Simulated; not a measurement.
# Lu_Al in Al2O3 (R-3c), charge 0, part 2 of 2

How does the lattice of Al2O3 (R-3c) respond to Lu_Al at charge 0, and which states lie at the filling edge? The model is a cell of 80 host atoms with 1 Al taken out and 1 Lu put in.

Plane-wave PAW DFT, PBEsol; relaxation and single points of a defect supercell.

So far: The structure; Relaxation, PBEsol.

**3. Levels and charges at this geometry**

Level of this step: plane-wave PAW DFT, PBEsol; single point of a neutral defect supercell on the structure relaxed with PBEsol; PAW set soft_1.

Defect states can disperse in a cell of this size, so the energy is taken again at a 2×2×2 shifted mesh, on the relaxed structure. This run also reports how far each state near the gap is spread.

The sampling is now a 2×2×2 shifted mesh.

q0.point/input.yaml

```yaml
crystal:
  checkpoint: "../q0.relax.run"
  host: checkpoint
basis:
  ecutwfc: 420
  xc_grid: 2
hamiltonian:
  xc: pbesol
  pseudopotentials: { kind: paw, paw: { folder: soft_1 }, xc_functional: pbe }
kpoints:
  mp_grid: { grid: [2, 2, 2], shift: [0.5, 0.5, 0.5] }
scf:
  occupations: { method: fermi_dirac, width: 0.01 }
  max_iter: 60
output:
  forces: true
  eigenvalues: true
  charged_corrections:
    epsilon: [3.29, 3.29, 3.26]
    static_epsilon: [9.66, 9.66, 11.75]
    defect_position: [0.426023, 0.426023, 0.426023]
  eigenstates: { localisation: true }
  populations: true
  band_densities: [{ bands: [v1, v1] }, { bands: [c1, c1] }]
  write_density: true
  write_potential: true
  volumetric_format: npy
checkpoint:
  read: "../q0.relax.run"
  write: "../q0.point.run"
  compress: false
  write_wavefunctions: false
  write_every: 100000
```

Run with:

```bash
$ dft run input.yaml --threads 4 --pin off --max-ram 7536MiB --backend cpu --events-out ev --progress --plain --runs-dir out
```

Numbers of over 12 decimals in the logs are rounded to 6 here.

Log:

```text
[...]
crystal.checkpoint: the structure is that of <dir>, a `relax` run, at its step 6: its result, under pbesol at a charge of 0 e; 80 atoms read, 0 with a starting moment; crystal.structure_sha256 for this input is
Lu: projections on atomic orbitals take those of the free atom [Kr 4d10] 4f14 5s2 5p6 5d1 6s2, of charge +0.00 (hamiltonian.pseudopotentials.projection_atoms); the dataset's partial waves leave at most 4.6e-5 of an orbital's norm unspanned inside its sphere
[...]
Crystal: 80 atoms, lattice volume = 684.717 Å³
Basis set: ecut = 420 eV, 13355 PW (Γ), exchange–correlation on 144×144×144 points (8 copies of the dense FFT grid, shifted against one another)
Bands: 283, of which v1, the nominal top of the filled ones, is band 203 counted from 1 (202 counted from 0)
Symmetry: 1 space group operations
[...]
k-points: 4 of 8 (time reversal used)
[...]
SCF iter   6: F=-57918.087542 eV  HF=-57918.087542 eV  |F-HF|=4.15e-8  |Δ(HF+E_count)|=   1.73e-7  Δρ=3.87e-6  dr2=7.07e-8  ethr=2.46e-11  ⟨swp⟩=9.0  Hψ=7593  notcnv=0
SCF 1 converged in 6 iterations: F = -57918.087542 eV  dr2 = 7.07e-8
[...]
SCF converged after 6 iterations
Free energy (F): -57918.087542 eV
[...]
Internal energy: -57918.087542 eV  (E = F + TS)
E sigma→0 (E₀):  -57918.087542 eV
Fermi energy:    11.258008 eV
[...]
--- Forces (eV/Å), atoms counted from 1 ---
  atom   1  Al     0.00127149    -0.00038244     0.01000719
  atom   2  Lu    -0.00056247    -0.00123989     0.01952757
  [... 15 atoms left out ...]
  atom  18  O     -0.00127826     0.00132504     0.00394057
  [... 1 atom left out ...]
  atom  20  O     -0.01151109     0.00363493    -0.01405858
  [... 4 atoms left out ...]
  atom  25  O      0.00278025     0.00035169     0.00291288
  atom  26  O      0.00730750     0.01180451    -0.01416465
  [... 20 atoms left out ...]
  atom  47  O     -0.00000466    -0.00239874     0.00291921
  [... 1 atom left out ...]
  atom  49  O      0.00394882    -0.01214950    -0.01315893
  [... 3 atoms left out ...]
  atom  53  Al    -0.00383592     0.00038360     0.00206937
  [... 9 atoms left out ...]
  atom  63  Al     0.00220823    -0.00488821     0.00354548
  [... 17 atoms left out ...]
  max |Σ_I F_I| component: 1.04e-4 eV/Å
--- Band table (eV) ---
[...]
[... further k-points left out ...]
--- Löwdin populations: 80 sites ---
  site symbol       q [e]
     0     Al      1.7486
     1     Lu     24.0466
  [... 15 atoms left out ...]
    17      O      6.7360
  [... 1 atom left out ...]
    19      O      6.7133
  [... 4 atoms left out ...]
    24      O      6.7360
    25      O      6.7133
  [... 20 atoms left out ...]
    46      O      6.7359
  [... 1 atom left out ...]
    48      O      6.7133
  [... 3 atoms left out ...]
    52     Al      1.7442
  [... 9 atoms left out ...]
    62     Al      1.7442
  [... 17 atoms left out ...]
  spilling = 0.007440 (of n_electrons = 406.000000)
--- Band densities, each state counted as filled ---
  window                                       electrons  max residual (eV)  cut levels
  bands: [v1, v1]                               2.000000             1.0e-9           0
  bands: [c1, c1]                               2.000000             5.7e-5           0
```

The job ended after 65 s (4 threads of Arm Neoverse V2, shared host; peak memory 3.7 GiB; 4.2 min of CPU time).

Under PBEsol at a 2×2×2 shifted mesh the largest force component on this structure is 0.02 eV/Å.

States next to the filling edge at the first k-point, on the run's own zero (eigenstates.tsv). The participation number counts the atoms that a state is spread over, of 80; bands count from 0.

```csv
spin,band,energy (eV),occupation,participation,largest share on,share
both,197,7.718,2.00,34.6,O59,0.04
both,198,7.771,2.00,47.7,Lu2,0.04
both,199,7.848,2.00,46.4,O9,0.04
both,200,8.091,2.00,8.2,Lu2,0.30
both,201,8.175,2.00,13.6,Lu2,0.20
both,202,8.219,2.00,13.9,Lu2,0.19
both,203,14.296,0.00,77.3,Lu2,0.02
both,204,15.407,0.00,5.1,Lu2,0.42
both,205,15.477,0.00,4.1,Lu2,0.47
both,206,15.486,0.00,4.1,Lu2,0.47
both,207,15.813,0.00,77.0,Lu2,0.02
```

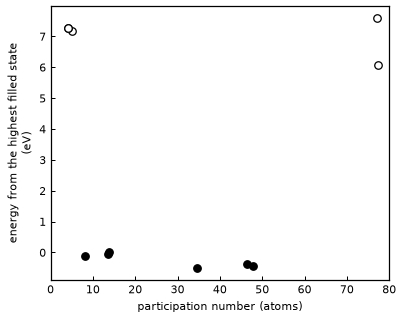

States next to the filling edge at the first k-point: energy against spread. Filled marks are occupied, open marks empty.

Under PBEsol at the first k-point of a 2×2×2 shifted mesh, the highest filled state is spread over 14 of 80 atoms, and the lowest empty one, 6.08 eV above it, is spread over 77 of 80 atoms.

Löwdin populations of the atoms near the centre, and their excess over far atoms of the same element, which can also hold differences between inequivalent host sites (the log counts sites from 0):

```csv
atom,distance from the centre (Å),electrons,excess
Lu2,0.23,24.047,-
O47,2.06,6.736,-0.038
O18,2.07,6.736,-0.038
O25,2.07,6.736,-0.038
O49,2.11,6.713,-0.061
O26,2.12,6.713,-0.061
O20,2.12,6.713,-0.061
Al1,2.64,1.749,0.006
```

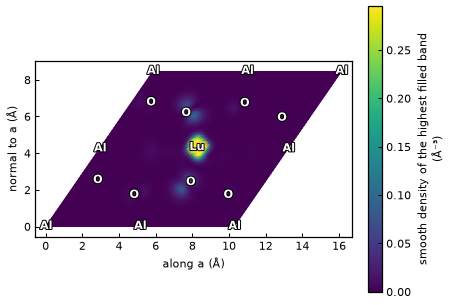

Smooth density of the highest filled band in the ac plane at fractional y = 0.426, through the centre, with atoms of Lu and O and Al within 0.45 Å of it.

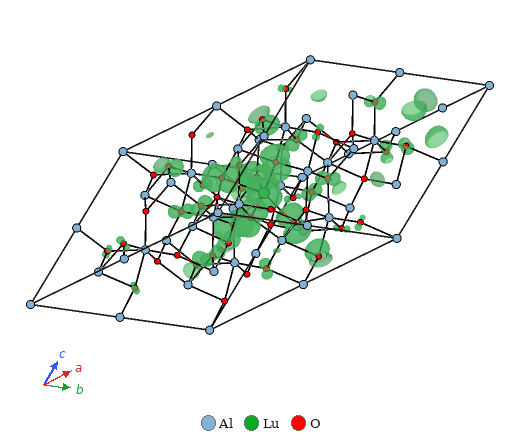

Surface of smooth density of the highest filled band = 0.013 Å⁻³, which holds about 70 % of the integral of its size. Bonds to atoms that aren't drawn are left out.

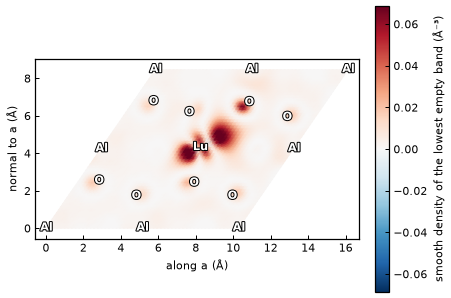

Smooth density of the lowest empty band in the ac plane at fractional y = 0.426, through the centre, with atoms of Lu and O and Al within 0.45 Å of it.

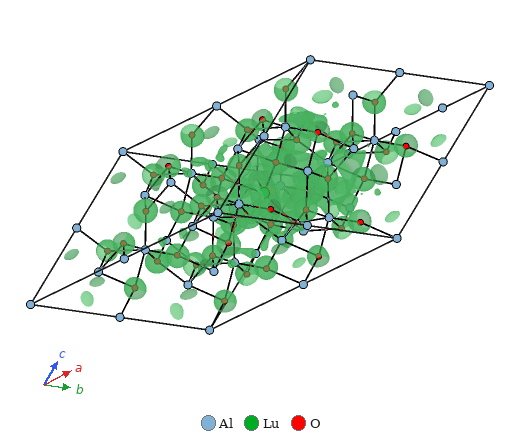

Surfaces of smooth density of the lowest empty band = ±0.0046 Å⁻³, which hold about 50 % of the integral of its size. The two colours are the two signs. Bonds to atoms that aren't drawn are left out.

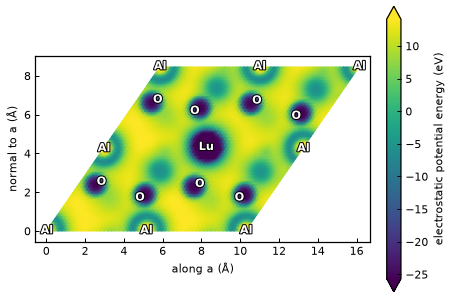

Electrostatic potential energy in the ac plane at fractional y = 0.426, through the centre, with atoms of Lu and O and Al within 0.45 Å of it. With pseudopotentials it is smooth inside the atoms' cores, unlike the true potential.

From the caveats of place-levels on the PBEsol run of this state at a 2×2×2 shifted mesh, each cut to its opening words:

- charge 0: its alignment with the host at atomic sites is doubtful: the mean over the far sites moves by -0.0697 eV from their farther parts to their nearer, more than [...]
- charge 0: its displacements don't fall off away from the defect: farther atoms stand 0.014 Å off the host's places

**4. Summary of results**

* charge: 0
* total moment: none, the run has no spin polarisation
* energy gained in the first finished relaxation of this state as set up: 6.35 eV, from the randomly displaced start
* largest displacement from the ideal sites: 0.27 Å
* neighbours of Lu2: O 2.03, O 2.03, O 2.03, O 2.23, O 2.23, O 2.23 Å
* move of Lu2 off its site: 0.23 Å
* highest filled state at the first k-point: spread over 14 of 80 atoms
* lowest empty state at the first k-point: 6.08 eV above it, spread over 77 of 80 atoms

**Reading.** At charge 0 the cell relaxes by 6.35 eV from its start (a figure that depends in part on that start) in its first finished relaxation; after the last one (PBEsol) atoms stand up to 0.27 Å from the ideal sites; at the first k-point the highest filled state is spread over 14 of 80 atoms and the lowest empty one lies 6.08 eV above it. place-levels (PBEsol) holds charge 0 at 0 μB, and puts (+1/0) at 0.00 eV (with band filling) and (0/−1) at 6.04 eV (with band filling) above the valence top, with a gap of 6.04 eV. The energy fell by 6.346 eV from the randomly displaced start; against the sites as typed, O20 ends farthest off, by 0.27 Å, once the mean shift is taken out. What this leaves open: PBEsol makes the gap too small and tends to spread out bound carriers; spin–orbit coupling, which can matter with heavy atoms, is left out.

[Logs are printed without paths, hosts, clocks, repeated set-up lines and the standing remarks that a program may print on its own settings, such as how far it seeks lower states.]

[Hosts, paths, dates, database ids (printed as entryN), source tags and the programs' standing remarks are cut or masked in the printed files.]

[A defect's name tells the site on which it was built; relaxed atoms can leave that site.]

[For some hosts the program warned that the k-mesh of the response run may be too coarse for force constants and the static dielectric constant; such warnings are not shown here.]
